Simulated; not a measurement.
## Molecular dynamics of CH7BOSi2 (part 1 of 2)

System: CH7BOSi2.
Method: RKS BLYP/6-31G*.

The geometry comes from this level: PBE0-D4/def2-TZVP. Figures and captions count atoms from 1; the log counts them from 0 in places.

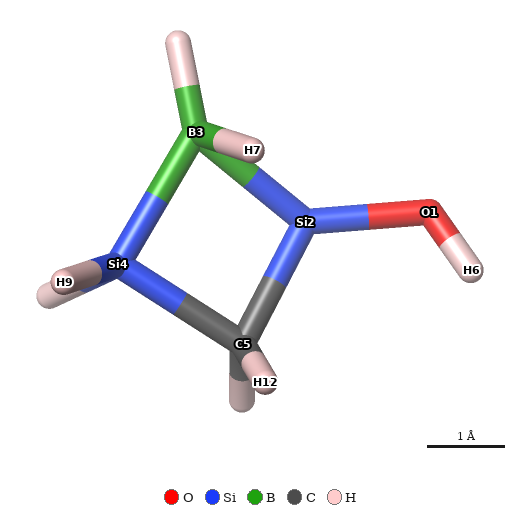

The starting structure (stick view, seen on its broad side; atoms are numbered from 1 in the order of the input). Bond lengths as drawn: B–H 1.19 to 1.32 Å, B–Si 1.88 to 2.02 Å, C–H 1.09 Å, C–Si 1.85 to 1.93 Å, H–O 0.96 Å, H–Si 1.49 Å and O–Si 1.63 Å.

## Input file
```yaml
crystal:
  periodic: [false, false, false]
  atoms:
    - {symbol: O, position_ang: [0.303596, 1.307775, -2.288595]}
    - {symbol: Si, position_ang: [0.272576, 0.712526, -0.770665]}
    - {symbol: B, position_ang: [1.549904, 0.151116, 0.494187]}
    - {symbol: Si, position_ang: [-0.089422, -0.564563, 1.430483]}
    - {symbol: C, position_ang: [-1.216270, -0.153037, -0.087133]}
    - {symbol: H, position_ang: [-0.453715, 1.144198, -2.856575]}
    - {symbol: H, position_ang: [1.386164, -0.678696, -0.515731]}
    - {symbol: H, position_ang: [2.698291, 0.340516, 0.728659]}
    - {symbol: H, position_ang: [-0.143852, -2.022065, 1.736150]}
    - {symbol: H, position_ang: [-0.575649, 0.182098, 2.623375]}
    - {symbol: H, position_ang: [-2.029208, 0.528894, 0.172694]}
    - {symbol: H, position_ang: [-1.625616, -1.003962, -0.632753]}
basis:
  gaussian: {orbitals: "6-31G*"}
hamiltonian: {xc: {name: BLYP}}
md: {timestep: 1 fs, n_steps: 20, ensemble: nvt_langevin, temperature: 300, initial_velocities: maxwell_boltzmann, friction: 0.01, seed: 755}
```

Machine: 4 threads of AMD EPYC, 15 GiB of memory available, shared host.

Run as:
```bash
dft run in.yaml --threads 4 --pin off --events-out ev --progress --plain --max-ram 10444MiB
```

## What the program printed
```
Functional definition: BLYP
  name "BLYP"
  cite "Becke, Phys. Rev. A 38, 3098 (1988) doi:10.1103/PhysRevA.38.3098"
  cite "Lee, Yang & Parr, Phys. Rev. B 37, 785 (1988) doi:10.1103/PhysRevB.37.785"
  parameter beta = 0.0042
  parameter a = 0.04918
  parameter b = 0.132
  parameter c = 0.2533
  parameter d = 0.349
  exchange = b88_x(beta = beta)
  correlation = lyp_c(a = a, b = b, c = c, d = d)
1163 factors; their error is unknown
mean field evaluation 1: about -19611.9775 eV, gradient 8.0e1 eV
mean field evaluation 2: about -19585.3783 eV, gradient 1.3e2 eV
mean field evaluation 4: about -19626.0508 eV, gradient 1.2e1 eV
mean field evaluation 8: about -19626.4508 eV, gradient 1.0e-1 eV
mean field evaluation 16: about -19626.3494 eV, gradient 4.9e-4 eV
mean field -19626.34941566 eV, -721.2550378082 hartree, gradient 3.5e-5 eV, S^2 0.000000; 0 other end points of the search recorded, 0 dependent functions left out
the calculation of the forces begins
reference -19626.34976911 eV, -721.2550507970 hartree; 27, 27 occupied and 70, 70 virtual orbitals, 1163 factors
md step     0: t =     0.00 fs  T =   275.0 K  F+E_penalty+E_count = -19626.34941566 eV  E_kin = 0.426558 eV  (29 SCF iters)
these checks for a lower state are left out or cut short: starts, cluster_reference, orbital_swaps, neighbouring_geometries, increment
1163 factors; their error is unknown
mean field -19626.33736554 eV, -721.2545949742 hartree, gradient 1.0e-5 eV, S^2 0.000000; 0 other end points of the search recorded, 0 dependent functions left out
[... from here on the field's lines of each further geometry are left out, up to the last ...]
md step     1: t =     1.00 fs  T =   273.7 K  F+E_penalty+E_count = -19626.33736554 eV  E_kin = 0.424608 eV  (32 SCF iters)
md step     2: t =     2.00 fs  T =   235.4 K  F+E_penalty+E_count = -19626.27229799 eV  E_kin = 0.365088 eV  (32 SCF iters)
md step     3: t =     3.00 fs  T =   187.1 K  F+E_penalty+E_count = -19626.19600228 eV  E_kin = 0.290145 eV  (32 SCF iters)
md step     4: t =     4.00 fs  T =   160.5 K  F+E_penalty+E_count = -19626.14288848 eV  E_kin = 0.248878 eV  (32 SCF iters)
md step     5: t =     5.00 fs  T =   165.6 K  F+E_penalty+E_count = -19626.13224738 eV  E_kin = 0.256910 eV  (32 SCF iters)
md step     6: t =     6.00 fs  T =   182.1 K  F+E_penalty+E_count = -19626.16111460 eV  E_kin = 0.282453 eV  (31 SCF iters)
md step     7: t =     7.00 fs  T =   206.7 K  F+E_penalty+E_count = -19626.20449127 eV  E_kin = 0.320619 eV  (31 SCF iters)
md step     8: t =     8.00 fs  T =   233.6 K  F+E_penalty+E_count = -19626.23671734 eV  E_kin = 0.362412 eV  (31 SCF iters)
md step     9: t =     9.00 fs  T =   241.5 K  F+E_penalty+E_count = -19626.25287229 eV  E_kin = 0.374602 eV  (32 SCF iters)
md step    10: t =    10.00 fs  T =   241.3 K  F+E_penalty+E_count = -19626.23366992 eV  E_kin = 0.374346 eV  (32 SCF iters)
md step    11: t =    11.00 fs  T =   216.0 K  F+E_penalty+E_count = -19626.17767049 eV  E_kin = 0.335059 eV  (32 SCF iters)
md step    12: t =    12.00 fs  T =   187.1 K  F+E_penalty+E_count = -19626.12423502 eV  E_kin = 0.290158 eV  (32 SCF iters)
md step    13: t =    13.00 fs  T =   197.9 K  F+E_penalty+E_count = -19626.12138129 eV  E_kin = 0.306966 eV  (32 SCF iters)
md step    14: t =    14.00 fs  T =   247.5 K  F+E_penalty+E_count = -19626.18857098 eV  E_kin = 0.383899 eV  (32 SCF iters)
md step    15: t =    15.00 fs  T =   282.7 K  F+E_penalty+E_count = -19626.27503789 eV  E_kin = 0.438453 eV  (32 SCF iters)
md step    16: t =    16.00 fs  T =   340.3 K  F+E_penalty+E_count = -19626.32322718 eV  E_kin = 0.527917 eV  (32 SCF iters)
md step    17: t =    17.00 fs  T =   338.3 K  F+E_penalty+E_count = -19626.31416215 eV  E_kin = 0.524778 eV  (32 SCF iters)
md step    18: t =    18.00 fs  T =   324.4 K  F+E_penalty+E_count = -19626.26815402 eV  E_kin = 0.503247 eV  (31 SCF iters)
md step    19: t =    19.00 fs  T =   296.5 K  F+E_penalty+E_count = -19626.21999915 eV  E_kin = 0.459887 eV  (32 SCF iters)
the calculation of the forces begins
reference -19626.19351847 eV, -721.2493086920 hartree; 27, 27 occupied and 70, 70 virtual orbitals, 1163 factors
1163 factors; their error is unknown
mean field evaluation 192: about -19626.1931 eV, gradient 2.1e-1 eV
mean field -19626.19316431 eV, -721.2492956770 hartree, gradient 1.3e-5 eV, S^2 0.000000; 1 other end points of the search recorded, 0 dependent functions left out
the calculation of the forces begins
reference -19626.19351847 eV, -721.2493086920 hartree; 27, 27 occupied and 70, 70 virtual orbitals, 1163 factors
md step    20: t =    20.00 fs  T =   275.8 K  F+E_penalty+E_count = -19626.19316431 eV  E_kin = 0.427729 eV  (30 SCF iters)
```

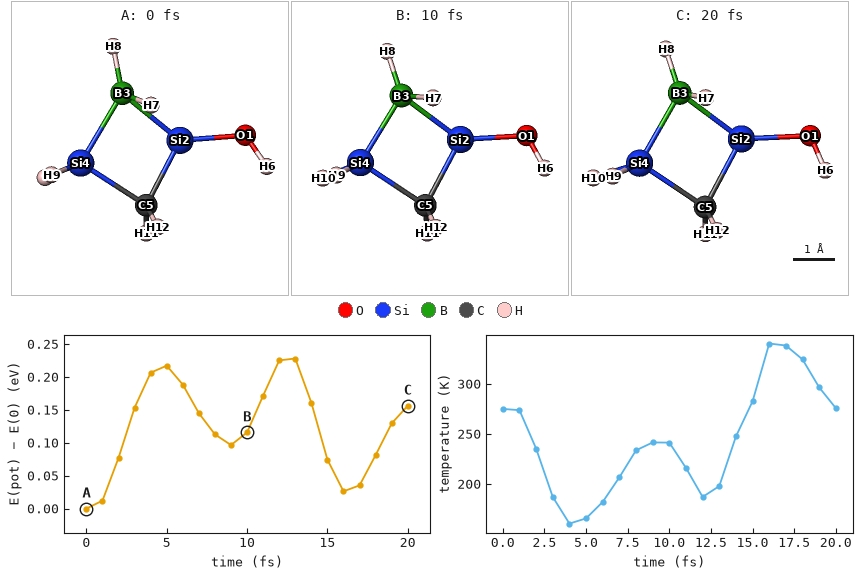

Frames of the molecular dynamics (ball-and-stick, seen at a tilt) above the curves, on which the letters mark them. The trajectory kept here has 21 frames over 20 fs. The temperature starts at 275 K, ranges from 160 to 340 K and averages 268 K over the second half. The potential energy ends 0.156 eV above its first value. After an unweighted best fit of the last frame on the first, the root-mean-square displacement is 0.16 Å.

```
Total energy: -19626.19351847 eV, -721.2493086920 hartree
Atom 0 at     0.233254     1.341170    -2.405245 Å, force    -0.358679    -0.679931     0.546857 eV/Å
Atom 1 at     0.270215     0.790425    -0.784782 Å, force    -0.705126     0.308060    -0.042036 eV/Å
Atom 2 at     1.555503     0.272365     0.574326 Å, force    -0.158157     0.550379     0.385124 eV/Å
Atom 3 at    -0.033556    -0.602808     1.451653 Å, force    -0.763279    -0.706514     1.694940 eV/Å
Atom 4 at    -1.235053    -0.209471    -0.050388 Å, force     0.894779     0.386120    -0.175049 eV/Å
Atom 5 at    -0.547090     0.933277    -2.868651 Å, force     0.407848     0.299418     0.084181 eV/Å
Atom 6 at     1.634899    -0.529454    -0.357494 Å, force     0.276247    -0.621261    -0.650918 eV/Å
Atom 7 at     2.568127     0.709794     1.008705 Å, force     0.287545     0.013307    -0.117753 eV/Å
Atom 8 at     0.007787    -2.167095     1.659709 Å, force     0.056754     1.022873    -0.232428 eV/Å
Atom 9 at    -0.554833    -0.043282     2.869353 Å, force     0.360336    -0.354801    -1.337460 eV/Å
Atom 10 at    -2.074010     0.448274     0.201662 Å, force    -0.114669     0.238254     0.103636 eV/Å
Atom 11 at    -1.626103    -1.059913    -0.599648 Å, force    -0.183598    -0.455904    -0.259095 eV/Å
Dipole moment:    -0.523967    -0.021586    -0.528879 e Å
```

## Trajectory as extended XYZ (Å, eV, eV/Å), 21 frames, from step=0 to step=20
```
12
Properties=species:S:1:pos:R:3:forces:R:3 step=0 time_fs=0.0 energy=-19626.34942 temperature=275.0
O     0.3036    1.3078   -2.2886    0.7941   0.6461  -0.7223
Si    0.2726    0.7125   -0.7707    0.0953   0.3198   0.5581
B     1.5499    0.1511    0.4942    0.2711  -0.1832   0.0675
Si   -0.0894   -0.5646    1.4305    0.1102  -0.1674   0.5187
C    -1.2163   -0.1530   -0.0871   -0.2925  -0.1508  -0.0006
H    -0.4537    1.1442   -2.8566   -0.7231  -0.1884  -0.5703
H     1.3862   -0.6787   -0.5157    0.1466  -0.1194  -0.0207
H     2.6983    0.3405    0.7287    0.1396   0.0522   0.0372
H    -0.1439   -2.0221    1.7362   -0.0155  -0.2059   0.0518
H    -0.5756    0.1821    2.6234   -0.0836   0.0839   0.1732
H    -2.0292    0.5289    0.1727   -0.2638   0.1877   0.0653
H    -1.6256   -1.0040   -0.6328   -0.1782  -0.2748  -0.1579
12
Properties=species:S:1:pos:R:3:forces:R:3 step=1 time_fs=1.0 energy=-19626.33737 temperature=273.7
O     0.2998    1.3055   -2.2877    0.2753   0.5652  -1.2446
Si    0.2727    0.7149   -0.7718   -0.0305   0.3553   0.6720
B     1.5411    0.1557    0.4957    0.7593   0.0004   0.3019
Si   -0.0851   -0.5661    1.4287   -0.2312  -0.2630   1.1504
C    -1.2136   -0.1527   -0.0830   -0.4552  -0.6494  -0.3682
H    -0.4670    1.1307   -2.8631   -0.1831  -0.0762  -0.1590
H     1.4035   -0.6580   -0.5075    0.1258  -0.2826  -0.1370
H     2.6960    0.3487    0.7542   -0.1272   0.0225  -0.0461
H    -0.1345   -2.0541    1.7145   -0.0065   0.2182   0.0085
H    -0.5994    0.1892    2.6605    0.1769  -0.2857  -0.3867
H    -2.0309    0.5232    0.1675   -0.3230   0.2381   0.0943
H    -1.6237   -1.0205   -0.6368    0.0194   0.1572   0.1146
12
Properties=species:S:1:pos:R:3:forces:R:3 step=2 time_fs=2.0 energy=-19626.27230 temperature=235.4
O     0.2959    1.3040   -2.2870   -0.2079   0.4661  -1.7147
Si    0.2727    0.7174   -0.7724   -0.1604   0.3926   0.7527
B     1.5326    0.1600    0.4972    1.1759   0.1707   0.5335
Si   -0.0806   -0.5678    1.4278   -0.5097  -0.3607   1.5867
C    -1.2112   -0.1525   -0.0785   -0.6571  -0.9322  -0.6124
H    -0.4784    1.1142   -2.8721    0.3222   0.0431   0.2330
H     1.4226   -0.6371   -0.5021    0.1073  -0.4344  -0.2470
H     2.6910    0.3574    0.7810   -0.3252   0.0020  -0.1258
H    -0.1257   -2.0817    1.6923   -0.0021   0.5365  -0.0050
H    -0.6192    0.1943    2.6944    0.3774  -0.5456  -0.7925
H    -2.0355    0.5212    0.1638   -0.2685   0.1902   0.0852
H    -1.6205   -1.0348   -0.6377    0.1481   0.4716   0.3063
12
Properties=species:S:1:pos:R:3:forces:R:3 step=3 time_fs=3.0 energy=-19626.19600 temperature=187.1
O     0.2919    1.3032   -2.2877   -0.4729   0.3834  -1.9657
Si    0.2727    0.7197   -0.7729   -0.2814   0.4258   0.7888
B     1.5245    0.1642    0.4990    1.4885   0.2950   0.7058
Si   -0.0766   -0.5695    1.4273   -0.7187  -0.4695   1.8556
C    -1.2093   -0.1533   -0.0745   -0.8197  -0.9974  -0.7170
H    -0.4852    1.0970   -2.8785    0.6029   0.1261   0.4542
H     1.4456   -0.6175   -0.5008    0.0767  -0.5422  -0.3247
H     2.6822    0.3647    0.8050   -0.4205   0.0040  -0.1771
H    -0.1175   -2.1040    1.6709   -0.0010   0.7627   0.0007
H    -0.6330    0.1956    2.7221    0.5148  -0.7086  -1.0600
H    -2.0411    0.5192    0.1621   -0.1674   0.1162   0.0620
H    -1.6172   -1.0443   -0.6334    0.1987   0.6045   0.3772
12
Properties=species:S:1:pos:R:3:forces:R:3 step=4 time_fs=4.0 energy=-19626.14289 temperature=160.5
O     0.2878    1.3027   -2.2895   -0.5529   0.3277  -2.0256
Si    0.2729    0.7217   -0.7736   -0.4021   0.4440   0.7900
B     1.5163    0.1685    0.5011    1.7315   0.3669   0.8053
Si   -0.0730   -0.5711    1.4267   -0.8678  -0.5734   1.9887
C    -1.2083   -0.1556   -0.0712   -0.8841  -0.9038  -0.7304
H    -0.4893    1.0815   -2.8800    0.6907   0.1679   0.5182
H     1.4719   -0.6010   -0.5025    0.0337  -0.5905  -0.3548
H     2.6700    0.3730    0.8254   -0.4402   0.0202  -0.1996
H    -0.1094   -2.1186    1.6516   -0.0011   0.8872   0.0179
H    -0.6398    0.1908    2.7414    0.5921  -0.7858  -1.2084
H    -2.0452    0.5171    0.1623   -0.0851   0.0619   0.0429
H    -1.6148   -1.0475   -0.6272    0.1851   0.5778   0.3558
12
Properties=species:S:1:pos:R:3:forces:R:3 step=5 time_fs=5.0 energy=-19626.13225 temperature=165.6
O     0.2837    1.3025   -2.2919   -0.4579   0.3094  -1.9124
Si    0.2737    0.7236   -0.7738   -0.5112   0.4394   0.7626
B     1.5088    0.1741    0.5039    1.8816   0.3569   0.7986
Si   -0.0695   -0.5725    1.4268   -0.9645  -0.6357   1.9983
C    -1.2079   -0.1587   -0.0681   -0.8048  -0.6661  -0.6513
H    -0.4894    1.0656   -2.8765    0.5954   0.1641   0.4332
H     1.4991   -0.5900   -0.5074   -0.0179  -0.5463  -0.2981
H     2.6536    0.3845    0.8447   -0.3692   0.0470  -0.1953
H    -0.1008   -2.1238    1.6354   -0.0022   0.9030   0.0440
H    -0.6399    0.1806    2.7505    0.6174  -0.7941  -1.2486
H    -2.0468    0.5144    0.1629   -0.0551   0.0425   0.0368
H    -1.6088   -1.0452   -0.6186    0.0883   0.3799   0.2323
12
Properties=species:S:1:pos:R:3:forces:R:3 step=6 time_fs=6.0 energy=-19626.16111 temperature=182.1
O     0.2801    1.3025   -2.2953   -0.1694   0.3440  -1.6024
Si    0.2746    0.7255   -0.7738   -0.5945   0.4172   0.7089
B     1.5020    0.1805    0.5082    1.9032   0.2684   0.6591
Si   -0.0665   -0.5739    1.4279   -1.0127  -0.6699   1.8773
C    -1.2083   -0.1619   -0.0656   -0.5762  -0.3365  -0.4886
H    -0.4857    1.0501   -2.8672    0.2967   0.0952   0.1824
H     1.5243   -0.5841   -0.5164   -0.0791  -0.4157  -0.1512
H     2.6326    0.3995    0.8616   -0.1855   0.0860  -0.1535
H    -0.0920   -2.1210    1.6234   -0.0044   0.8280   0.0701
H    -0.6353    0.1630    2.7473    0.5912  -0.7281  -1.1673
H    -2.0465    0.5105    0.1626   -0.0942   0.0768   0.0524
H    -1.6009   -1.0393   -0.6068   -0.0751   0.0346   0.0130
```

The run behind this (12 atoms in its input) needed 16 s (wall time) on 4 threads of AMD EPYC 9R14. The machine was shared, so the time is rough. The program was a development build.
